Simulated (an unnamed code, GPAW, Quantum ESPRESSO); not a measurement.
# The valence band of HfO2 as photoemission sees it, part 2 of 8

Wanted: projected DOS of HfO2, weighted into photoemission and X-ray emission spectra, at several levels of theory.

unnamed code, Quantum ESPRESSO 7.5 and GPAW 26.7.0; DFT, PBEsol, plane-wave PAW, default files, scalar-relativistic (the session's first sound run).

So far. Step 2 (The base run): At this level the gap is 4.64 eV on the path.

## 3. With spin–orbit coupling

This step: DFT, PBEsol, plane-wave PAW, default files, with spin-orbit coupling (unnamed code).

Spin–orbit coupling splits and shifts levels of heavy atoms, so the bands are solved again with spinors.

File input.yaml:

```yaml
crystal:
  lattice:
    - [3.55801933, 0.0, 0.0]
    - [0.0, 3.55801933, 0.0]
    - [0.0, 0.0, 5.17186121]
  atoms:
    - { symbol: Hf, position: [0.0, 0.0, 0.0] }
    - { symbol: Hf, position: [0.5, 0.5, 0.5] }
    - { symbol: O, position: [0.0, 0.5, 0.19720788] }
    - { symbol: O, position: [0.5, 0.0, 0.30279212] }
    - { symbol: O, position: [0.5, 0.0, 0.80279212] }
    - { symbol: O, position: [0.0, 0.5, 0.69720788] }
kpoints:
  mp_grid: { grid: [8, 8, 6] }
  band_path:
    path:
      - [[0.0, 0.0, 0.0], [0.0, 0.5, 0.0], [0.5, 0.5, 0.0], [0.0, 0.0, 0.0], [0.0, 0.0, 0.5], [0.0, 0.5, 0.5], [0.5, 0.5, 0.5], [0.0, 0.0, 0.5]]
      - [[0.0, 0.5, 0.0], [0.0, 0.5, 0.5]]
      - [[0.5, 0.5, 0.0], [0.5, 0.5, 0.5]]
    npoints: 10
scf:
  occupations: { method: fermi_dirac, width: 0.02 }
  n_extra_bands: 32
hamiltonian:
  xc: pbesol
  pseudopotentials: { kind: paw_fr }
output:
  forces: true
  stress: true
  dos:
    projected: true
    de: 0.05
    e_range: [-36, 12]
    nscf_kmesh: { grid: [12, 12, 8] }
    method: { smearing: { sigma: 0.08, scheme: gaussian } }
  fatbands: true
magnetization:
  noncollinear: true
  spin_orbit: true
```

Run with:

```
dft run input.yaml --threads 4 --pin off --max-ram 12288MiB --backend cpu --events-out ev --progress --plain --runs-dir out
```

Numbers of over 12 decimals in the logs are rounded to 6 here.

What it wrote:

```text
[...]
non-collinear run that drives no moment, with spin-orbit: no starting moment large enough to seed its density (crystal.atoms[].spin), no starting occupations that ask for one, no magnetisation constraint and no magnetic field, so the semilocal B_xc is pinned to zero
Crystal: 6 atoms, lattice volume = 65.473 Å³
Basis set: ecut = 420 eV, 1277 PW (Γ), exchange–correlation on 48×48×72 points (8 copies of the dense FFT grid, shifted against one another)
Bands: 108, of which v1, the nominal top of the filled ones, is band 76 counted from 1 (75 counted from 0)
Symmetry: 16 space group operations + 16 with time reversal
[...]
k-points: 60 of 384
Projection manifold: j_resolved (fully-relativistic pseudo-atomic orbitals)
[...]
SCF iter   1: F=—  HF=-33487.991008 eV  |F-HF|=—  |Δ(HF+E_count)|=         —  Δρ=9.01e-2  dr2=4.25e0  dr2_m=0.00e0 (ungated)  ethr=3.10e-3  |M|=0.00e0 ∫|m|=0.00e0 μB  |m|>n=0.0e0 m-floor=0.0e0 τ_xc=0.0e0  β_m=0.30  ⟨swp⟩=5.8  Hψ=13990  notcnv=0  defer=190
[...]
spin=Noncollinear: Resta preconditioning applied to the charge; magnetization (m_x, m_y, m_z) channels mix plain (no charge-response kernel on spin).
SCF iter   2: F=—  HF=-33487.177202 eV  |F-HF|=—  |Δ(HF+E_count)|=   8.14e-1  Δρ=5.48e-2  dr2=1.60e0  dr2_m=0.00e0 (ungated)  ethr=3.10e-3  |M|=0.00e0 ∫|m|=0.00e0 μB  |m|>n=0.0e0 m-floor=0.0e0 τ_xc=0.0e0  β_m=0.47  ⟨swp⟩=3.0  Hψ=5867  notcnv=0  defer=1444
[...]
SCF iter   9: F=-33486.706791 eV  HF=-33486.706791 eV  |F-HF|=1.79e-8  |Δ(HF+E_count)|=   1.56e-6  Δρ=8.18e-6  dr2=3.16e-8  dr2_m=0.00e0 (ungated)  ethr=1.32e-10  |M|=0.00e0 ∫|m|=0.00e0 μB  |m|>n=0.0e0 m-floor=0.0e0 τ_xc=0.0e0  ⟨swp⟩=9.1  Hψ=18008  notcnv=0
SCF 1 converged in 9 iterations: F = -33486.706791 eV  dr2 = 3.16e-8
[...]
NSCF: frozen V_eff on 93 k-points
[...]
SCF converged after 9 iterations
Magnetization: |M| = 0.0000 μB,  M = (+0.0000, +0.0000, +0.0000) μB
Absolute magnetization: 0.0000 μB (∫|m|)
  site 0: m = (+0.0000, +0.0000, +0.0000) μB, |m| = 0.0000 μB  (R = 0.85 Å)
  site 1: m = (+0.0000, +0.0000, +0.0000) μB, |m| = 0.0000 μB  (R = 0.85 Å)
  site 2: m = (+0.0000, +0.0000, +0.0000) μB, |m| = 0.0000 μB  (R = 0.85 Å)
  site 3: m = (+0.0000, +0.0000, +0.0000) μB, |m| = 0.0000 μB  (R = 0.85 Å)
  site 4: m = (+0.0000, +0.0000, +0.0000) μB, |m| = 0.0000 μB  (R = 0.85 Å)
  site 5: m = (+0.0000, +0.0000, +0.0000) μB, |m| = 0.0000 μB  (R = 0.85 Å)
Free energy (F): -33486.706791 eV
[...]
Internal energy: -33486.706791 eV  (E = F + TS)
E sigma→0 (E₀):  -33486.706791 eV
Fermi energy:    17.395026 eV
[...]
--- Forces (eV/Å), atoms counted from 1 ---
  atom   1  Hf     0.00000000     0.00000000     0.00000000
  atom   2  Hf     0.00000000     0.00000000     0.00000000
  atom   3  O      0.00000000     0.00000000     0.07701494
  atom   4  O      0.00000000     0.00000000    -0.07701494
  atom   5  O      0.00000000     0.00000000    -0.07701494
  atom   6  O      0.00000000     0.00000000     0.07701494
  max |Σ_I F_I| component: 0.00e0 eV/Å
--- Stress (GPa, compression-positive) ---
        1.796909       0.000000       0.000000
        0.000000       1.796909       0.000000
        0.000000       0.000000       1.173051
  P = ⅓ Tr σ = 1.5890 GPa (15.890 kbar)
--- Band table (eV; the first three rows and the last of 60) ---
  k-point 0: bands = [... 72 lower, 14.9834, 14.9834, 14.9839, 14.9839, 19.6967, 19.6967, 19.7402, 19.7402, ... 28 higher]
  k-point 1: bands = [... 72 lower, 14.9900, 14.9900, 15.0017, 15.0017, 19.8219, 19.8219, 19.8509, 19.8509, ... 28 higher]
  k-point 2: bands = [... 72 lower, 15.0267, 15.0267, 15.0366, 15.0366, 20.0556, 20.0556, 20.2504, 20.2504, ... 28 higher]
  k-point 59: bands = [... 72 lower, 15.0355, 15.0355, 15.0355, 15.0355, 20.9579, 20.9579, 20.9579, 20.9579, ... 28 higher]
```

The job ended after 95 s (4 threads of Intel Xeon Platinum 8375C at 2.90GHz (Ice Lake), shared host; peak memory 1.5 GiB; 6.2 min of CPU time).

Numbers from this step:

| Quantity | Value |
| --- | --- |
| free energy | -33486.7068 eV |
| Fermi energy | 17.40 eV |
| pressure | 1.589 GPa |
| gap on the k-mesh | 4.647 eV |
| share of occupied states in no projected shell | 0.0026 of the occupied states in the window |
| gap on the path | 4.647 eV |
| least direct gap on the path | 4.713 eV |

The electronic bands at the labelled points (eV, zero at the valence-band maximum; v1 is the highest filled band, c1 the lowest empty one):

| point | v4 | v3 | v2 | v1 | c1 | c2 | c3 | c4 |
| --- | --- | --- | --- | --- | --- | --- | --- | --- |
| Γ | -0.07 | -0.07 | -0.07 | -0.07 | 4.65 | 4.65 | 4.69 | 4.69 |
| X | -0.15 | -0.15 | -0.15 | -0.15 | 5.07 | 5.07 | 5.07 | 5.07 |
| M | -0.51 | -0.51 | -0.51 | -0.51 | 5.70 | 5.70 | 5.70 | 5.70 |
| Γ | -0.07 | -0.07 | -0.07 | -0.07 | 4.65 | 4.65 | 4.69 | 4.69 |
| Z | 0.00 | 0.00 | 0.00 | 0.00 | 5.35 | 5.35 | 5.35 | 5.35 |
| R | -0.93 | -0.93 | -0.93 | -0.93 | 5.18 | 5.18 | 5.18 | 5.18 |
| A | -0.01 | -0.01 | -0.01 | -0.01 | 5.91 | 5.91 | 5.91 | 5.91 |
| Z | 0.00 | 0.00 | 0.00 | 0.00 | 5.35 | 5.35 | 5.35 | 5.35 |
| jump to X | -0.15 | -0.15 | -0.15 | -0.15 | 5.07 | 5.07 | 5.07 | 5.07 |
| R | -0.93 | -0.93 | -0.93 | -0.93 | 5.18 | 5.18 | 5.18 | 5.18 |
| jump to M | -0.51 | -0.51 | -0.51 | -0.51 | 5.70 | 5.70 | 5.70 | 5.70 |
| A | -0.01 | -0.01 | -0.01 | -0.01 | 5.91 | 5.91 | 5.91 | 5.91 |

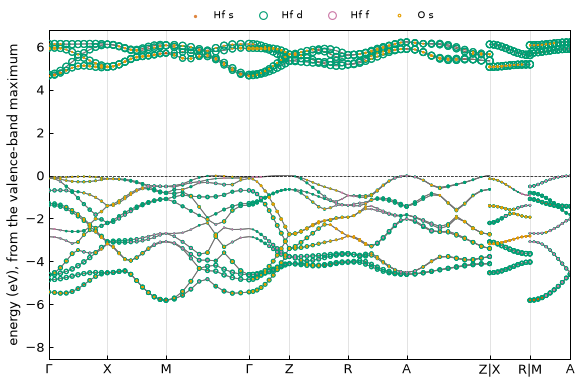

Electronic bands along the path; dots are coloured as in the legend, and their area grows with the weight.

Side by side:

| quantity | this run | base run | difference |
| --- | --- | --- | --- |
| gap on the path (eV) | 4.6471 | 4.6446 | 0.00250 |
| least direct gap on the path (eV) | 4.7128 | 4.7158 | -0.00300 |
| gap on the k-mesh (eV) | 4.6471 | 4.6446 | 0.00246 |

On this path the gap is indirect, 4.65 eV, with the valence top between Γ and Z and the conduction bottom at Γ. The least direct gap is 4.71 eV.

## 4. With LDA

This step: DFT, LDA, plane-wave PAW, default files, scalar-relativistic (unnamed code).

The run is repeated with LDA on the same cell, to see how much the levels hang on the functional.

Edit input.yaml of step 3 so:

```diff
@@ -22,6 +22,6 @@
   occupations: { method: fermi_dirac, width: 0.02 }
-  n_extra_bands: 32
+  n_extra_bands: 16
 hamiltonian:
-  xc: pbesol
-  pseudopotentials: { kind: paw_fr }
+  xc: lda
+  pseudopotentials: { kind: paw }
 output:
@@ -34,6 +34,2 @@
     nscf_kmesh: { grid: [12, 12, 8] }
-    method: { smearing: { sigma: 0.08, scheme: gaussian } }
   fatbands: true
-magnetization:
-  noncollinear: true
-  spin_orbit: true
```

What it wrote:

```text
[...]
Crystal: 6 atoms, lattice volume = 65.473 Å³
Basis set: ecut = 420 eV, 1277 PW (Γ)
Bands: 54, of which v1, the nominal top of the filled ones, is band 38 counted from 1 (37 counted from 0)
Symmetry: 16 space group operations
[...]
k-points: 60 of 384
[...]
SCF iter   1: F=—  HF=-33186.137355 eV  |F-HF|=—  |Δ(HF+E_count)|=         —  Δρ=2.06e-2  dr2=2.45e-1  ethr=1.77e-3  ⟨swp⟩=5.9  Hψ=11223  notcnv=0  defer=72
[...]
SCF iter   7: F=-33186.074656 eV  HF=-33186.074656 eV  |F-HF|=5.38e-10  |Δ(HF+E_count)|=   3.50e-7  Δρ=4.80e-6  dr2=1.83e-8  ethr=1.32e-10  ⟨swp⟩=10.3  Hψ=17070  notcnv=0
SCF 1 converged in 7 iterations: F = -33186.074656 eV  dr2 = 1.83e-8
[...]
SCF converged after 7 iterations
Free energy (F): -33186.074656 eV
[...]
Internal energy: -33186.074656 eV  (E = F + TS)
E sigma→0 (E₀):  -33186.074656 eV
Fermi energy:    17.097666 eV
[...]
--- Forces (eV/Å), atoms counted from 1 ---
  atom   1  Hf     0.00000000     0.00000000    -0.00000000
  atom   2  Hf     0.00000000     0.00000000     0.00000000
  atom   3  O      0.00000000     0.00000000     0.02148987
  atom   4  O      0.00000000     0.00000000    -0.02148987
  atom   5  O      0.00000000     0.00000000    -0.02148987
  atom   6  O      0.00000000     0.00000000     0.02148987
  max |Σ_I F_I| component: 6.94e-18 eV/Å
--- Stress (GPa, compression-positive) ---
       -4.679161       0.000000       0.000000
        0.000000      -4.679161       0.000000
        0.000000       0.000000      -5.084487
  P = ⅓ Tr σ = -4.8143 GPa (-48.143 kbar)
--- Band table (eV; the first three rows and the last of 60) ---
  k-point 0: bands = [... 34 lower, 14.0898, 14.6809, 14.7272, 14.7272, 19.3539, 19.3991, 20.6602, 20.8733, ... 12 higher]
  k-point 1: bands = [... 34 lower, 13.6987, 14.2551, 14.7455, 14.7455, 19.4814, 19.5090, 20.6562, 20.7525, ... 12 higher]
  k-point 2: bands = [... 34 lower, 14.0318, 14.0318, 14.7813, 14.7813, 19.7157, 19.9126, 20.4433, 20.6238, ... 12 higher]
  k-point 59: bands = [... 34 lower, 13.3499, 13.3499, 14.7807, 14.7807, 20.6594, 20.6594, 20.9900, 20.9900, ... 12 higher]
```

It took 8.5 s on 4 threads; peak memory 0.72 GiB.

This step gave:

```yaml
free_energy: -33186.0747 eV
fermi_energy: 17.10 eV
pressure: -4.814 GPa
gap_on_the_k_mesh: 4.555 eV
share_of_occupied_states_in_no_projected_shell: 0.0024 of the occupied states in the window
gap_on_the_path: 4.555 eV
least_direct_gap_on_the_path: 4.627 eV
```

The electronic bands at the labelled points (eV, zero at the valence-band maximum; v1 is the highest filled band, c1 the lowest empty one):

| point | v4 | v3 | v2 | v1 | c1 | c2 | c3 | c4 |
| --- | --- | --- | --- | --- | --- | --- | --- | --- |
| Γ | -0.71 | -0.12 | -0.07 | -0.07 | 4.55 | 4.60 | 5.86 | 6.08 |
| X | -1.41 | -1.41 | -0.15 | -0.15 | 5.00 | 5.00 | 6.05 | 6.05 |
| M | -0.82 | -0.82 | -0.52 | -0.52 | 5.64 | 5.64 | 6.02 | 6.02 |
| Γ | -0.71 | -0.12 | -0.07 | -0.07 | 4.55 | 4.60 | 5.86 | 6.08 |
| Z | -0.63 | -0.63 | 0.00 | 0.00 | 5.26 | 5.26 | 5.57 | 5.57 |
| R | -1.39 | -1.39 | -0.95 | -0.95 | 5.14 | 5.14 | 5.51 | 5.51 |
| A | -1.45 | -1.45 | -0.02 | -0.02 | 5.86 | 5.86 | 6.19 | 6.19 |
| Z | -0.63 | -0.63 | 0.00 | 0.00 | 5.26 | 5.26 | 5.57 | 5.57 |
| jump to X | -1.41 | -1.41 | -0.15 | -0.15 | 5.00 | 5.00 | 6.05 | 6.05 |
| R | -1.39 | -1.39 | -0.95 | -0.95 | 5.14 | 5.14 | 5.51 | 5.51 |
| jump to M | -0.82 | -0.82 | -0.52 | -0.52 | 5.64 | 5.64 | 6.02 | 6.02 |
| A | -1.45 | -1.45 | -0.02 | -0.02 | 5.86 | 5.86 | 6.19 | 6.19 |

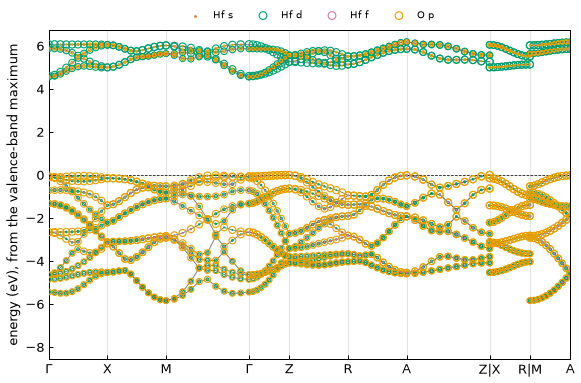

Electronic bands along the path; dots are coloured as in the legend, and their area grows with the weight.

Side by side:

| quantity | this run | base run | difference |
| --- | --- | --- | --- |
| gap on the path (eV) | 4.5554 | 4.6446 | -0.0892 |
| least direct gap on the path (eV) | 4.6267 | 4.7158 | -0.0891 |
| gap on the k-mesh (eV) | 4.5554 | 4.6446 | -0.0893 |

One result that differs is the gap on the k-mesh, 4.56 eV against 4.64 eV.

At this level the gap is 4.56 eV on the path.

## 5. A coarser DOS mesh

This step: DFT, PBEsol, plane-wave PAW, default files, scalar-relativistic (unnamed code).

A coarser mesh is cheaper; this run shows what it does to the DOS.

input.yaml, the sections that differ from step 4:

```yaml
kpoints:
  mp_grid: { grid: [8, 8, 6] }
hamiltonian:
  xc: pbesol
  pseudopotentials: { kind: paw }
output:
  forces: true
  stress: true
  dos:
    projected: true
    de: 0.05
    e_range: [-36, 12]
    nscf_kmesh: { grid: [4, 4, 2] }
# crystal, scf: as in step 4
```

What it wrote:

```text
[...]
Crystal: 6 atoms, lattice volume = 65.473 Å³
Basis set: ecut = 420 eV, 1277 PW (Γ), exchange–correlation on 48×48×72 points (8 copies of the dense FFT grid, shifted against one another)
Bands: 54, of which v1, the nominal top of the filled ones, is band 38 counted from 1 (37 counted from 0)
Symmetry: 16 space group operations
[...]
k-points: 60 of 384
[...]
SCF iter   1: F=—  HF=-33450.345700 eV  |F-HF|=—  |Δ(HF+E_count)|=         —  Δρ=1.87e-2  dr2=1.82e-1  ethr=1.77e-3  ⟨swp⟩=6.0  Hψ=11257  notcnv=0  defer=77
[...]
SCF iter   7: F=-33450.298939 eV  HF=-33450.298939 eV  |F-HF|=9.02e-10  |Δ(HF+E_count)|=   7.28e-9  Δρ=3.64e-6  dr2=8.94e-9  ethr=1.32e-10  ⟨swp⟩=9.9  Hψ=16199  notcnv=0
SCF 1 converged in 7 iterations: F = -33450.298939 eV  dr2 = 8.94e-9
[...]
SCF converged after 7 iterations
Free energy (F): -33450.298939 eV
[...]
Internal energy: -33450.298939 eV  (E = F + TS)
E sigma→0 (E₀):  -33450.298939 eV
Fermi energy:    17.391012 eV
[...]
--- Forces (eV/Å), atoms counted from 1 ---
  atom   1  Hf     0.00000000     0.00000000    -0.00000000
  atom   2  Hf     0.00000000     0.00000000     0.00000000
  atom   3  O      0.00000000     0.00000000     0.09173205
  atom   4  O      0.00000000     0.00000000    -0.09173205
  atom   5  O      0.00000000     0.00000000    -0.09173205
  atom   6  O      0.00000000     0.00000000     0.09173205
  max |Σ_I F_I| component: 0.00e0 eV/Å
--- Stress (GPa, compression-positive) ---
        2.111999       0.000000       0.000000
        0.000000       2.111999       0.000000
        0.000000       0.000000       1.403574
  P = ⅓ Tr σ = 1.8759 GPa (18.759 kbar)
--- Band table (eV; the first three rows and the last of 60) ---
  k-point 0: bands = [... 34 lower, 14.3522, 14.9270, 14.9765, 14.9765, 19.6923, 19.7339, 20.9698, 21.2148, ... 12 higher]
  k-point 1: bands = [... 34 lower, 13.9501, 14.4976, 14.9947, 14.9947, 19.8165, 19.8472, 20.9756, 21.0933, ... 12 higher]
  k-point 2: bands = [... 34 lower, 14.2801, 14.2801, 15.0304, 15.0304, 20.0516, 20.2504, 20.7824, 20.9550, ... 12 higher]
  k-point 59: bands = [... 34 lower, 13.6055, 13.6055, 15.0335, 15.0335, 20.9992, 20.9992, 21.3118, 21.3118, ... 12 higher]
```

The job ended after 3 s (4 threads; peak memory 0.69 GiB; 10 s of CPU time).

This step gave:

- free energy: -33450.2989 eV
- Fermi energy: 17.39 eV
- pressure: 1.876 GPa
- gap on the k-mesh: 4.645 eV
- share of occupied states in no projected shell: 0.0025 of the occupied states in the window

Side by side:

| quantity | this run | base run | difference |
| --- | --- | --- | --- |
| gap on the k-mesh (eV) | 4.6446 | 4.6446 | -6.6e-14 |

(Continued in part 3 of 8.)

[Logs are printed without paths, hosts, clocks, repeated set-up lines and the standing remarks that a program may print on its own settings, such as how far it seeks lower states.]

[Hosts, paths, dates, database ids (printed as entryN), source tags and the programs' standing remarks are cut or masked in the printed files.]

[Maps of the electrostatic potential energy from the unnamed code leave out the sawtooth potential of an applied field or a dipole correction, so their vacuum need not be flat; work functions include it.]

[Peak lists hold at most the 14 tallest peaks of each spectrum; further lines can be left out.]
